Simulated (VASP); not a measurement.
# Bands of P along high-symmetry lines

P, trigonal, space group R3̄m (No. 166); a = 3.405 Å and c = 9.262 Å. These bands were calculated in VASP with the LDA functional (13 × 13 × 13 k-points). Zero is the Fermi level.

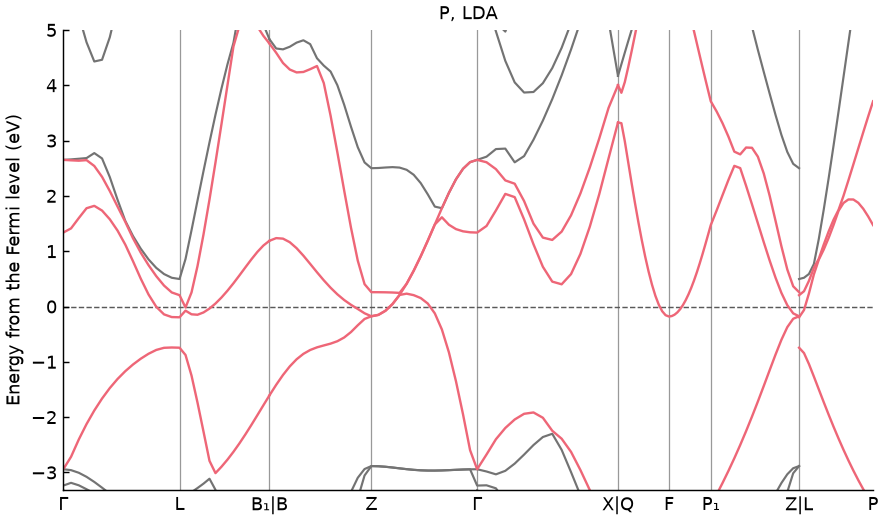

There is no gap: three bands pass through the Fermi level on the path. The lowest of them runs from −5.58 eV at F to 0.23 eV between Z and Γ (about 33 % of the way from Z). Another, higher up, runs from −0.19 eV at L to 3.33 eV at X. The structure is taken as given: this run doesn't tell whether it is the form that the compound takes at room conditions.

The underlying crystal structure is not the ambient form of P, or its cell was measured under non-ambient conditions.

Run time: 16 s on 2 MPI ranks of Intel Xeon Platinum 8559C (Emerald Rapids), shared host (VASP, SCF and bands, LDA, P, 2 atoms, k-mesh 13×13×13, cutoff 400 eV).
